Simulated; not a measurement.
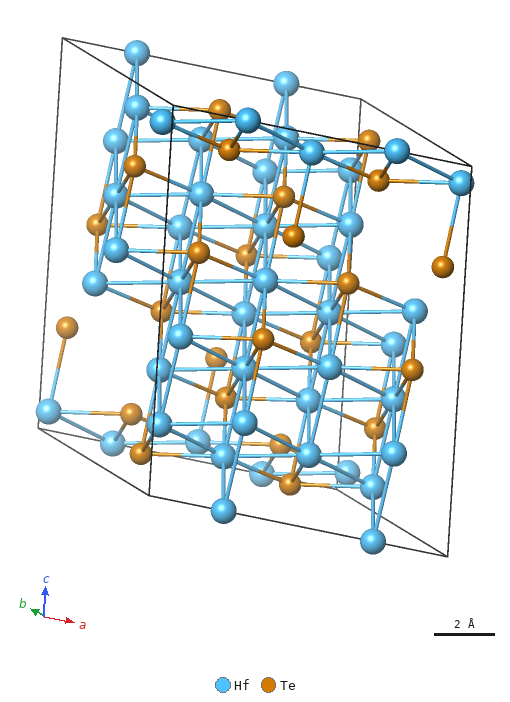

**Figure 1.** The input geometry (ball-and-stick view of the cell of the calculation, seen slightly off an axis). Near neighbours in the crystal (not all of them lie inside the picture): Hf has 4 Hf at 3.13 Å and 4 Te at 2.92 Å; Hf has 8 Hf at 3.13 Å and 2 Te at 3.04 Å; Te has 5 Hf at 2.92 to 3.04 Å.

Run report: Hf3Te2, single-point calculation (part 1 of 2)

System: Hf3Te2 (60 atoms in the cell).
Method: DFT PBE, scalar-relativistic, plane waves, PAW, no spin polarisation.

The structure derives from a Materials Project entry.

What the program printed:
```
Warning: the atoms were moved onto the symmetric positions of the space group found under crystal.symmetry.tolerance 1.0e-5 (fractional; no operation is sought that the atoms, as they stand in a round, miss by more than twice it, and no atom is moved by as much as it), and the run uses the moved positions. Before a round's move an operation carried an atom to 2.20e-5 Å from where it should land, the largest such distance. Atom 0 (counting from 0) moved farthest, by 1.10e-5 Å; the longest move in fractions of the cell, of whichever atom, is 0.08 of the tolerance, in 1 round. To run the atoms as typed, lower crystal.symmetry.tolerance until the operations that they miss are no longer found, or set crystal.symmetry.detect: false (a key that needs symmetry detection or time reversal refuses this as the deck is read). The positions used, in the order of the run's atom list: position: [0.8487343333333334, 0.28987266666666667, 0.10506366666666667]; position: [0.6820676666666666, 0.9565393333333334, 0.7717303333333333]; position: [0.515401, 0.623206, 0.438397]; position: [0.8487343333333334, 0.7898726666666667, 0.6050636666666667]; position: [0.6820676666666666, 0.45653933333333335, 0.27173033333333335]; position: [0.3487343333333333, 0.28987266666666667, 0.10506366666666667]; position: [0.18206766666666668, 0.9565393333333334, 0.7717303333333333]; position: [0.515401, 0.123206, 0.938397]; position: [0.3487343333333333, 0.7898726666666667, 0.6050636666666667]; position: [0.015401, 0.623206, 0.438397]; position: [0.18206766666666668, 0.45653933333333335, 0.27173033333333335]; position: [0.015401, 0.123206, 0.938397]; position: [0.984599, 0.876794, 0.061603]; position: [0.8179323333333333, 0.5434606666666667, 0.7282696666666667]; position: [0.984599, 0.376794, 0.561603]; position: [0.6512656666666667, 0.21012733333333333, 0.39493633333333333]; position: [0.484599, 0.876794, 0.061603]; position: [0.8179323333333333, 0.043460666666666654, 0.22826966666666668]; position: [0.6512656666666667, 0.7101273333333333, 0.8949363333333333]; position: [0.3179323333333333, 0.5434606666666667, 0.7282696666666667]; position: [0.1512656666666667, 0.21012733333333333, 0.39493633333333333]; position: [0.484599, 0.376794, 0.561603]; position: [0.3179323333333333, 0.043460666666666654, 0.22826966666666668]; position: [0.1512656666666667, 0.7101273333333333, 0.8949363333333333]; position: [0.9166666666666666, 0.8333333333333334, 0.8333333333333334]; position: [0.75, 0.5, 0.5]; position: [0.5833333333333334, 0.16666666666666666, 0.16666666666666666]; position: [0.9166666666666666, 0.3333333333333333, 0.33333333333333337]; position: [0.75, 0.0, 0.0]; position: [0.41666666666666663, 0.8333333333333334, 0.8333333333333334]; position: [0.25, 0.5, 0.5]; position: [0.5833333333333334, 0.6666666666666666, 0.6666666666666666]; position: [0.41666666666666663, 0.3333333333333333, 0.33333333333333337]; position: [0.08333333333333334, 0.16666666666666666, 0.16666666666666666]; position: [0.25, 0.0, 0.0]; position: [0.08333333333333334, 0.6666666666666666, 0.6666666666666666]; position: [0.9437473333333334, 0.5499766666666667, 0.22501166666666664]; position: [0.7770806666666666, 0.21664333333333333, 0.8916783333333334]; position: [0.9437473333333334, 0.04997666666666669, 0.7250116666666666]; position: [0.610414, 0.88331, 0.558345]; position: [0.4437473333333334, 0.5499766666666667, 0.22501166666666664]; position: [0.7770806666666666, 0.7166433333333333, 0.3916783333333333]; position: [0.610414, 0.38331, 0.058345]; position: [0.27708066666666664, 0.21664333333333333, 0.8916783333333334]; position: [0.110414, 0.88331, 0.558345]; position: [0.4437473333333334, 0.04997666666666669, 0.7250116666666666]; position: [0.27708066666666664, 0.7166433333333333, 0.3916783333333333]; position: [0.110414, 0.38331, 0.058345]; position: [0.889586, 0.61669, 0.941655]; position: [0.7229193333333334, 0.28335666666666665, 0.6083216666666666]; position: [0.5562526666666666, 0.9500233333333333, 0.27498833333333333]; position: [0.889586, 0.11669, 0.441655]; position: [0.7229193333333334, 0.7833566666666666, 0.10832166666666669]; position: [0.389586, 0.61669, 0.941655]; position: [0.22291933333333333, 0.28335666666666665, 0.6083216666666666]; position: [0.5562526666666666, 0.45002333333333333, 0.7749883333333334]; position: [0.389586, 0.11669, 0.441655]; position: [0.056252666666666645, 0.9500233333333333, 0.27498833333333333]; position: [0.22291933333333333, 0.7833566666666666, 0.10832166666666669]; position: [0.056252666666666645, 0.45002333333333333, 0.7749883333333334];
Engine: dft, aarch64-unknown-linux-gnu
Pseudopotentials: kind: paw
Pseudopotential: Hf, paw, valence charge 26, recommended cutoff 420 eV (normal), Hf.paw
Pseudopotential: Te, paw, valence charge 16, recommended cutoff 420 eV (normal), Te.paw
Functional definition: PBE
  parameter kappa = 0.804
  parameter beta = 0.06672455060314922
  exchange = pbe_x(kappa = kappa, mu = beta*pi^2/3)
  correlation = pbe_c(beta = beta)
Crystal: 60 atoms, lattice volume = 1523.848 Å³
Basis set: ecut = 420 eV, 29829 PW (Γ), exchange–correlation on 144×150×192 points (8 copies of the dense FFT grid, shifted against one another)
Bands: 792, of which v1, the nominal top of the filled ones, is band 660 counted from 1 (659 counted from 0)
Symmetry: 24 space group operations
Space group: I4/mmm (ITA 139), of the structure as read, at distance tolerance 1.2e-4 Å
k-points: 1
Non-local potential: Hf, projectors of the file, l = 0: 3, l = 1: 2, l = 2: 2, l = 3: 3
Non-local potential: Te, projectors of the file, l = 0: 2, l = 1: 2, l = 2: 2, l = 3: 2
PAW form: soft (Blöchl's): semilocal exchange-correlation on the pseudo side does not see the compensation charge
PAW one-centre angular grid: Hf, 590 points (default); XC on 64 Gauss nodes
PAW one-centre angular grid: Te, 590 points (default); XC on 64 Gauss nodes
Initial density: superposition of atomic densities (neutral atoms: chi_scale 0, normalization atom), corrected by the library's trained network
Initial wavefunctions: pseudopotential atomic-orbital guess
Functional: x = pbe(κ = 0.804, μ = 0.2195149727645171), c = pbe(β = 0.06672455060314922)
SCF iter   1: F=—  HF=-733524.582415 eV  |F-HF|=—  |Δ(HF+E_count)|=         —  Δρ=5.44e-3  dr2=2.06e0  ethr=1.77e-3  ⟨swp⟩=6.0  Hψ=2789  notcnv=0
preconditioner: auto → LDOS  [metal: Δε(μ)=0.026 eV  Ē_g=16.518 eV  σ=0.050 eV  W_gap=0.28  n_scr=484 (ndim 8)  ℏωp=30.2 eV  f_vac=0.073  D(μ)=86.23/eV (n_scr^D=866)  β→1.0]
SCF iter   2: F=—  HF=-733524.408253 eV  |F-HF|=—  |Δ(HF+E_count)|=   1.74e-1  Δρ=3.11e-3  dr2=4.18e-1  ethr=1.56e-4  ⟨swp⟩=2.0  Hψ=1001  notcnv=0  defer=124
SCF iter   3: F=—  HF=-733524.377912 eV  |F-HF|=—  |Δ(HF+E_count)|=   3.03e-2  Δρ=1.36e-3  dr2=1.09e-1  ethr=3.17e-5  ⟨swp⟩=2.0  Hψ=1300  notcnv=0  defer=97
automatic band count: iteration 3 solves 765 bands in place of 792: the levels show a gap, and the empty bands left out lie too high to hold charge; the band table lists the bands solved (type scf.n_extra_bands for more)
SCF iter   4: F=—  HF=-733524.361157 eV  |F-HF|=—  |Δ(HF+E_count)|=   1.68e-2  Δρ=3.98e-4  dr2=5.93e-3  ethr=8.24e-6  ⟨swp⟩=2.0  Hψ=1292  notcnv=0  defer=97
SCF iter   5: F=—  HF=-733524.360448 eV  |F-HF|=—  |Δ(HF+E_count)|=   7.09e-4  Δρ=1.86e-4  dr2=6.91e-4  ethr=4.49e-7  ⟨swp⟩=2.0  Hψ=1292  notcnv=0  defer=97
SCF iter   6: F=—  HF=-733524.359658 eV  |F-HF|=—  |Δ(HF+E_count)|=   7.90e-4  Δρ=7.94e-5  dr2=1.25e-4  ethr=5.24e-8  ⟨swp⟩=2.0  Hψ=1306  notcnv=0  defer=97
SCF iter   7: F=—  HF=-733524.359656 eV  |F-HF|=—  |Δ(HF+E_count)|=   1.83e-6  Δρ=3.60e-5  dr2=2.47e-5  ethr=9.50e-9  ⟨swp⟩=2.0  Hψ=1305  notcnv=0  defer=97
SCF iter   8: F=—  HF=-733524.362623 eV  |F-HF|=—  |Δ(HF+E_count)|=   2.97e-3  Δρ=1.20e-5  dr2=2.15e-6  ethr=1.87e-9  ⟨swp⟩=2.0  Hψ=1199  notcnv=0  defer=97
SCF iter   9: F=—  HF=-733524.362623 eV  |F-HF|=—  |Δ(HF+E_count)|=   5.42e-7  Δρ=3.27e-6  dr2=1.40e-7  ethr=1.63e-10  ⟨swp⟩=3.0  Hψ=1330  notcnv=0  defer=97
SCF iter  10: F=-733524.362623 eV  HF=-733524.362623 eV  |F-HF|=1.05e-8  |Δ(HF+E_count)|=   1.56e-8  Δρ=1.10e-6  dr2=1.29e-8  ethr=7.58e-12  ⟨swp⟩=10.0  Hψ=3557  notcnv=0
SCF 1 converged in 10 iterations: F = -733524.362623 eV  dr2 = 1.29e-8
  greatest PAW one-centre occupation: 0.998 electrons in one spin orbital (limit 2), on the Hf atom at site 35 (counted from 0), in its partial waves of l = 0
```

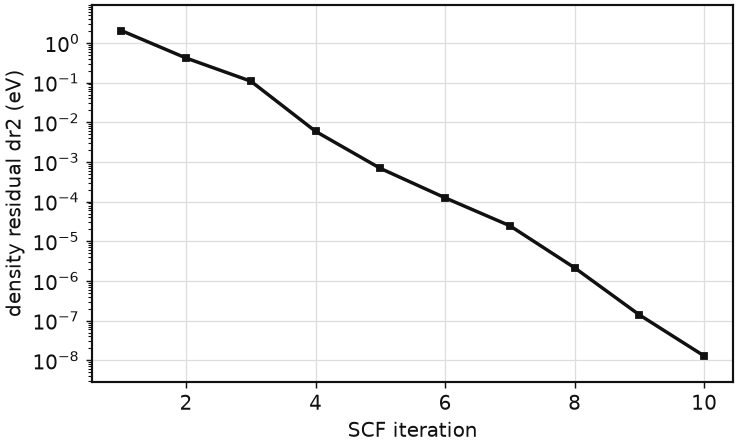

**Figure 2.** Convergence of the self-consistent field: density residual dr2 against the SCF iteration. The residual falls at every step.

```
SCF converged after 10 iterations
Free energy (F): -733524.362623 eV
Harris-Foulkes:  -733524.362623 eV  (|F-HF|=1.05e-8)
Internal energy: -733524.287784 eV  (E = F + TS)
E sigma→0 (E₀):  -733524.325204 eV
Entropy (-TS):   -0.074839 eV (-1.247 meV/atom)
Fermi energy:    15.417444 eV
--- Per-component energies (eV) ---
  E_band       = -6743.200790
  E_kinetic    = 19596.446652
  E_local      = -287333.910300  (includes V_loc(G=0)·N_el)
  E_nonlocal   = -52245.598846
  E_hartree    = 141597.223765
  E_xc         = -13792.031623
  E_vxc        = -12096.192291  (∫ρ·V_xc dr)
  E_paw        = -361276.679782  (= ΣΔE_a)
  E_vpaw       = 42141.608603  (= ΣTr[D̂ρ^β])
  E_aug_tail   = -0.004459  (compensation charges beyond the density's cutoff)
  E_ewald      = -180069.733192
  E_smearing   = -0.074839  (= −TS)
  E_closure    = 0.000000  (closes the sum)
  Σ components = -733524.362623   (vs F -733524.362623, Δ=0.00e0)
```

Timing: the run behind this (60 atoms in its input) needed 46 s on 8 threads of Arm Neoverse N1, with a peak memory of 3 GiB. The command was `dft run input.yaml --threads 8 --pin off --max-ram 16384MiB --backend cpu --events-out ev --progress --plain --runs-dir out`. The host was shared with other jobs. The program was a development build.
